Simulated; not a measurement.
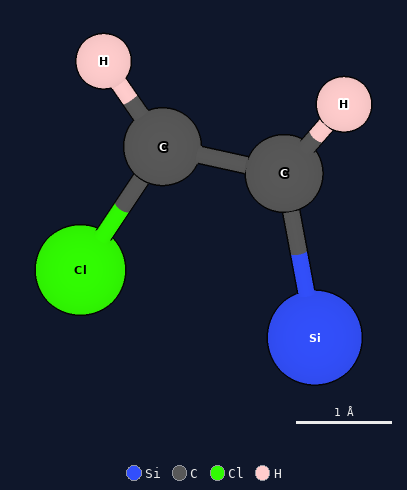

Fig. 1: The starting structure (ball-and-stick view, seen at a tilt). Bond lengths as drawn: C–C 1.35 Å, C–Cl 1.79 Å, C–H 1.10 to 1.11 Å and C–Si 1.86 Å.

## Geometry relaxation, with input and output: C₂H₂ClSi (charge +1)

- system: C₂H₂ClSi, charge +1
- method: RKS PBE0-D4/def2-TZVP

Figures and captions count atoms from 1; the log counts them from 0 in places.

**The input**
```yaml
crystal:
  periodic: [false, false, false]
  atoms:
    - {symbol: Si, position_ang: [-1.228650, -0.226003, -0.815012]}
    - {symbol: C, position_ang: [0.520434, -0.143600, -0.180358]}
    - {symbol: C, position_ang: [0.568854, -0.969345, 0.889185]}
    - {symbol: Cl, position_ang: [-0.969325, -1.781150, 1.294184]}
    - {symbol: H, position_ang: [1.410800, 0.412141, -0.522356]}
    - {symbol: H, position_ang: [1.396873, -1.239518, 1.569356]}
basis:
  gaussian: {orbitals: def2-TZVP}
total_charge: 1
hamiltonian: {xc: pbe0, dispersion: d4}
relax: {f_tol: 0.005, max_steps: 200}
```

Run as:
```bash
dft run in.yaml --threads 2 --pin off --events-out ev --progress --plain --max-ram 4352MiB
```

**The program's output**
```
Functional definition: PBE0
  name "PBE0"
  cite "Adamo & Barone, J. Chem. Phys. 110, 6158 (1999) doi:10.1063/1.478522"
  cite "Perdew, Burke & Ernzerhof, Phys. Rev. Lett. 77, 3865 (1996) doi:10.1103/PhysRevLett.77.3865"
  parent pbe
  parameter a = 0.25
  parameter kappa = 0.804
  parameter beta = 0.06672455060314922
  exchange = (1 - a)*pbe_x(kappa = kappa, mu = beta*pi^2/3) + a*exact_x
  correlation = pbe_c(beta = beta)
984 factors; their error is unknown
mean field evaluation 1: about -22475.3492 eV, gradient 7.1e1 eV
mean field evaluation 2: about -22412.5505 eV, gradient 1.5e2 eV
mean field evaluation 4: about -22486.8941 eV, gradient 2.2e1 eV
mean field evaluation 8: about -22488.1275 eV, gradient 2.1e-1 eV
mean field evaluation 16: about -22488.1941 eV, gradient 2.7e-4 eV
mean field -22488.19413345 eV, -826.4258913587 hartree, gradient 2.7e-5 eV, S^2 0.000000; 0 other end points of the search recorded, 0 dependent functions left out
the calculation of the forces begins
reference -22488.19415964 eV, -826.4258923212 hartree; 22, 22 occupied and 126, 126 virtual orbitals, 984 factors
relax step   1: F+E_penalty+E_count = -22488.31946672 eV  Δ(F+E_penalty+E_count) = +0.000e0 eV  max|allowed force component| = 5.388e-1 eV/Å  Δτ_max = 0.0000 Å  (29 SCF iters, accepted)
these checks for a lower state are left out or cut short: starts, cluster_reference, orbital_swaps, neighbouring_geometries, increment
984 factors; their error is unknown
mean field -22488.24511598 eV, -826.4277649321 hartree, gradient 1.2e-5 eV, S^2 0.000000; 0 other end points of the search recorded, 0 dependent functions left out
the calculation of the forces begins
reference -22488.24514197 eV, -826.4277658874 hartree; 22, 22 occupied and 126, 126 virtual orbitals, 984 factors
relax step   2: F+E_penalty+E_count = -22488.37061163 eV  Δ(F+E_penalty+E_count) = -5.114e-2 eV  max|allowed force component| = 2.117e-1 eV/Å  Δτ_max = 0.0381 Å  (32 SCF iters, accepted)
these checks for a lower state are left out or cut short: starts, cluster_reference, orbital_swaps, neighbouring_geometries, increment
984 factors; their error is unknown
mean field evaluation 32: about -22488.2537 eV, gradient 1.1e-5 eV
mean field -22488.25365534 eV, -826.4280787479 hartree, gradient 1.1e-5 eV, S^2 0.000000; 0 other end points of the search recorded, 0 dependent functions left out
the calculation of the forces begins
reference -22488.25368120 eV, -826.4280796981 hartree; 22, 22 occupied and 126, 126 virtual orbitals, 984 factors
relax step   3: F+E_penalty+E_count = -22488.37936127 eV  Δ(F+E_penalty+E_count) = -8.750e-3 eV  max|allowed force component| = 7.177e-2 eV/Å  Δτ_max = 0.0353 Å  (32 SCF iters, accepted)
these checks for a lower state are left out or cut short: starts, cluster_reference, orbital_swaps, neighbouring_geometries, increment
984 factors; their error is unknown
mean field -22488.25357165 eV, -826.4280756723 hartree, gradient 9.5e-6 eV, S^2 0.000000; 0 other end points of the search recorded, 0 dependent functions left out
the calculation of the forces begins
reference -22488.25359751 eV, -826.4280766226 hartree; 22, 22 occupied and 126, 126 virtual orbitals, 984 factors
relax step   4: F+E_penalty+E_count = -22488.37926835 eV  Δ(F+E_penalty+E_count) = +9.292e-5 eV  max|allowed force component| = 9.133e-2 eV/Å  Δτ_max = 0.0105 Å  (33 SCF iters, rejected (line search))
these checks for a lower state are left out or cut short: starts, cluster_reference, orbital_swaps, neighbouring_geometries, increment
984 factors; their error is unknown
mean field -22488.25430619 eV, -826.4281026664 hartree, gradient 9.6e-6 eV, S^2 0.000000; 0 other end points of the search recorded, 0 dependent functions left out
the calculation of the forces begins
reference -22488.25433206 eV, -826.4281036169 hartree; 22, 22 occupied and 126, 126 virtual orbitals, 984 factors
relax step   5: F+E_penalty+E_count = -22488.38000357 eV  Δ(F+E_penalty+E_count) = -6.423e-4 eV  max|allowed force component| = 3.673e-2 eV/Å  Δτ_max = 0.0052 Å  (34 SCF iters, accepted)
these checks for a lower state are left out or cut short: starts, cluster_reference, orbital_swaps, neighbouring_geometries, increment
984 factors; their error is unknown
mean field -22488.25446917 eV, -826.4281086556 hartree, gradient 9.6e-6 eV, S^2 0.000000; 0 other end points of the search recorded, 0 dependent functions left out
the calculation of the forces begins
reference -22488.25449504 eV, -826.4281096063 hartree; 22, 22 occupied and 126, 126 virtual orbitals, 984 factors
relax step   6: F+E_penalty+E_count = -22488.38015519 eV  Δ(F+E_penalty+E_count) = -1.516e-4 eV  max|allowed force component| = 9.172e-3 eV/Å  Δτ_max = 0.0034 Å  (34 SCF iters, accepted)
these checks for a lower state are left out or cut short: starts, cluster_reference, orbital_swaps, neighbouring_geometries, increment
984 factors; their error is unknown
mean field -22488.25445998 eV, -826.4281083180 hartree, gradient 9.5e-6 eV, S^2 0.000000; 0 other end points of the search recorded, 0 dependent functions left out
the calculation of the forces begins
reference -22488.25448585 eV, -826.4281092687 hartree; 22, 22 occupied and 126, 126 virtual orbitals, 984 factors
relax step   7: F+E_penalty+E_count = -22488.38014392 eV  Δ(F+E_penalty+E_count) = +1.127e-5 eV  max|allowed force component| = 2.443e-2 eV/Å  Δτ_max = 0.0009 Å  (35 SCF iters, rejected (line search))
these checks for a lower state are left out or cut short: starts, cluster_reference, orbital_swaps, neighbouring_geometries, increment
984 factors; their error is unknown
mean field evaluation 64: about -22488.2543 eV, gradient 3.4e-1 eV
mean field -22488.25447827 eV, -826.4281089900 hartree, gradient 9.5e-6 eV, S^2 0.000000; 0 other end points of the search recorded, 0 dependent functions left out
the calculation of the forces begins
reference -22488.25450414 eV, -826.4281099407 hartree; 22, 22 occupied and 126, 126 virtual orbitals, 984 factors
relax step   8: F+E_penalty+E_count = -22488.38016181 eV  Δ(F+E_penalty+E_count) = -6.628e-6 eV  max|allowed force component| = 1.670e-3 eV/Å  Δτ_max = 0.0005 Å  (34 SCF iters, accepted)
```

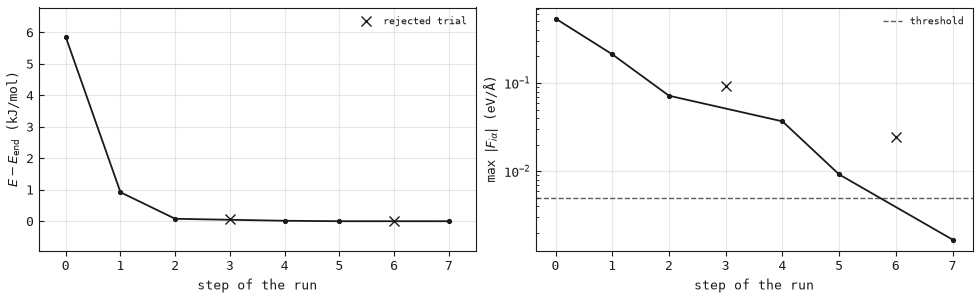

Fig. 2: Progress of the relaxation, step by step (the first geometry is step 0 here and step 1 in the log).

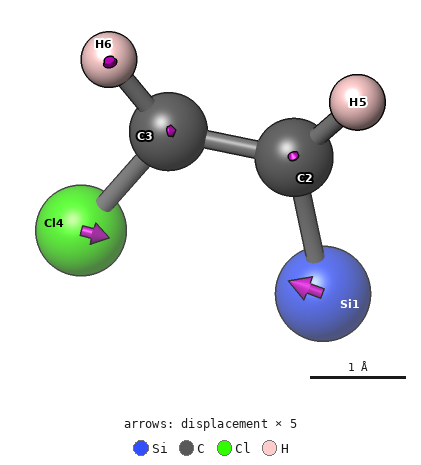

Fig. 3: The starting structure with the displacements as pink arrows, magnified 5 times (ball-and-stick view, seen at a tilt). The two geometries are laid on each other by the best rigid fit. The energy falls by 5.86 kJ/mol in 7 geometry steps. Largest force component: 0.54 eV/Å at the start, 0.0017 eV/Å at the end. The line search rejected the trial steps at points 3, 6 (counted from 0) and went back. Si1 moves most after the best rigid fit: 0.080 Å. Largest moves by element: Si 0.080 Å, Cl 0.064 Å, H 0.026 Å, C 0.019 Å. Among the contacts that change: C2–C3 1.352 → 1.328 Å, C2–H5 1.104 → 1.084 Å, C3–H6 1.105 → 1.086 Å, Si1–C2 1.862 → 1.845 Å. Among the angles that change: Si1–C2–C3 106.0° → 103.6°. (Atoms are counted from 1 in the order of the input.)

```
984 factors; their error is unknown
mean field -22488.25447827 eV, -826.4281089900 hartree, gradient 9.5e-6 eV, S^2 0.000000; 1 other end points of the search recorded, 0 dependent functions left out
the calculation of the forces begins
reference -22488.25450414 eV, -826.4281099407 hartree; 22, 22 occupied and 126, 126 virtual orbitals, 984 factors
Total energy: -22488.38018768 eV, -826.4327287258 hartree
Atom 0 at    -1.213116    -0.268852    -0.748905 Å, force    -0.000429    -0.000815     0.001128 eV/Å
Atom 1 at     0.535266    -0.146254    -0.173699 Å, force     0.000522     0.000457    -0.001177 eV/Å
Atom 2 at     0.576992    -0.957308     0.876987 Å, force    -0.001406    -0.000219    -0.000913 eV/Å
Atom 3 at    -0.973101    -1.744673     1.241574 Å, force     0.000136    -0.000220     0.000544 eV/Å
Atom 4 at     1.400439     0.406608    -0.521685 Å, force     0.001670     0.000752     0.000285 eV/Å
Atom 5 at     1.372507    -1.236996     1.560728 Å, force    -0.000492     0.000045     0.000134 eV/Å
Dipole moment:     0.192689     0.306987    -0.313453 e Å
```

**Trajectory as extended XYZ (Å, eV, eV/Å), 8 frames, from step=1 to step=8**
```
6
Properties=species:S:1:pos:R:3:forces:R:3 step=1 energy=-22488.31947
Si   -1.2287   -0.2260   -0.8150    0.5388  -0.1703   0.4489
C     0.5204   -0.1436   -0.1804    0.0801  -0.3920   0.5238
C     0.5689   -0.9693    0.8892   -0.0699   0.2817  -0.3887
Cl   -0.9693   -1.7812    1.2942    0.4475   0.4310  -0.3703
H     1.4108    0.4121   -0.5224   -0.5083  -0.3198   0.1974
H     1.3969   -1.2395    1.5694   -0.4882   0.1694  -0.4112
6
Properties=species:S:1:pos:R:3:forces:R:3 step=2 energy=-22488.37061
Si   -1.2162   -0.2445   -0.7841    0.1798  -0.1050   0.2117
C     0.5247   -0.1478   -0.1736    0.0540  -0.0784   0.1158
C     0.5704   -0.9634    0.8829   -0.0702   0.0727  -0.1288
Cl   -0.9662   -1.7615    1.2680    0.1314   0.1638  -0.1533
H     1.4017    0.4020   -0.5149   -0.1548  -0.0849   0.0488
H     1.3845   -1.2322    1.5568   -0.1402   0.0318  -0.0943
6
Properties=species:S:1:pos:R:3:forces:R:3 step=3 energy=-22488.37936
Si   -1.2100   -0.2647   -0.7557   -0.0529  -0.0101  -0.0089
C     0.5315   -0.1488   -0.1734    0.0583   0.0213   0.0046
C     0.5724   -0.9621    0.8768    0.0634   0.0718  -0.0212
Cl   -0.9694   -1.7439    1.2473   -0.0659  -0.0508   0.0195
H     1.3989    0.4044   -0.5148    0.0042  -0.0017  -0.0143
H     1.3756   -1.2325    1.5549   -0.0070  -0.0304   0.0204
6
Properties=species:S:1:pos:R:3:forces:R:3 step=4 energy=-22488.37927 accepted=F
Si   -1.2113   -0.2651   -0.7525   -0.0323  -0.0040  -0.0083
C     0.5319   -0.1443   -0.1712    0.0257  -0.0044   0.0111
C     0.5707   -0.9534    0.8824    0.0913  -0.0162  -0.0814
Cl   -0.9687   -1.7493    1.2421   -0.0618  -0.0079   0.0341
H     1.4018    0.3995   -0.5213   -0.0048   0.0238   0.0106
H     1.3746   -1.2349    1.5555   -0.0181   0.0088   0.0339
6
Properties=species:S:1:pos:R:3:forces:R:3 step=5 energy=-22488.38000
Si   -1.2121   -0.2670   -0.7520   -0.0224  -0.0065  -0.0008
C     0.5332   -0.1473   -0.1732    0.0367   0.0077   0.0069
C     0.5758   -0.9589    0.8776    0.0160   0.0275  -0.0196
Cl   -0.9715   -1.7439    1.2428   -0.0290  -0.0260   0.0173
H     1.3991    0.4052   -0.5192    0.0074   0.0056  -0.0079
H     1.3745   -1.2355    1.5590   -0.0087  -0.0082   0.0040
6
Properties=species:S:1:pos:R:3:forces:R:3 step=6 energy=-22488.38015
Si   -1.2131   -0.2686   -0.7492   -0.0036  -0.0022   0.0016
C     0.5349   -0.1463   -0.1736    0.0092   0.0010   0.0010
C     0.5772   -0.9573    0.8772   -0.0082   0.0002  -0.0057
Cl   -0.9730   -1.7445    1.2413   -0.0005  -0.0024   0.0038
H     1.4001    0.4063   -0.5216    0.0037   0.0034  -0.0014
H     1.3728   -1.2370    1.5608   -0.0005   0.0000   0.0007
6
Properties=species:S:1:pos:R:3:forces:R:3 step=7 energy=-22488.38014 accepted=F
Si   -1.2128   -0.2690   -0.7489    0.0035   0.0005   0.0011
C     0.5358   -0.1463   -0.1732   -0.0244  -0.0006  -0.0095
C     0.5765   -0.9576    0.8773    0.0141   0.0050  -0.0031
Cl   -0.9735   -1.7446    1.2415    0.0010  -0.0010   0.0023
H     1.4001    0.4068   -0.5220    0.0106   0.0013   0.0033
H     1.3729   -1.2368    1.5603   -0.0047  -0.0052   0.0059
6
Properties=species:S:1:pos:R:3:forces:R:3 step=8 energy=-22488.38016
Si   -1.2131   -0.2689   -0.7489   -0.0004  -0.0008   0.0011
C     0.5353   -0.1463   -0.1737    0.0005   0.0005  -0.0012
C     0.5770   -0.9573    0.8770   -0.0014  -0.0002  -0.0009
Cl   -0.9731   -1.7447    1.2416    0.0001  -0.0002   0.0005
H     1.4004    0.4066   -0.5217    0.0017   0.0008   0.0003
H     1.3725   -1.2370    1.5607   -0.0005   0.0000   0.0001
```

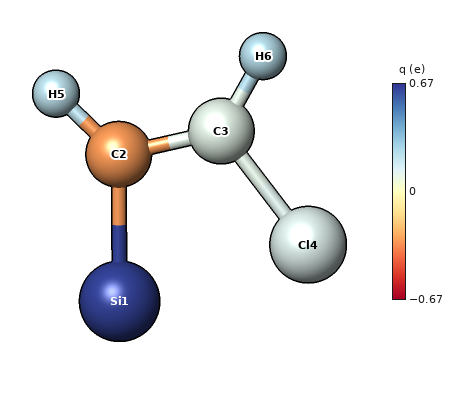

Fig. 4: Mulliken charges, as the colour of each atom (ball-and-stick view, seen at a tilt; atoms are numbered from 1 in the order of the input). By element: Si +0.64, C −0.31 to +0.10, Cl +0.12 and H +0.22 to +0.23 e.

**Summary**

| quantity | value |
| --- | --- |
| outcome | converged |
| total energy | −22488.3802 eV |
| mean-field energy | −22488.2545 eV |
| dispersion energy | −0.1257 eV |
| SCF solution under orbital rotations | stable |
| largest force (length of the vector) at the end | 0.002 eV/Å |
| hardware | 2 threads of Arm Neoverse V1, 95 GiB of memory available, shared host |
| wall time | 27 s (CPU time 51 s) |
| peak memory | 0.3 GiB |
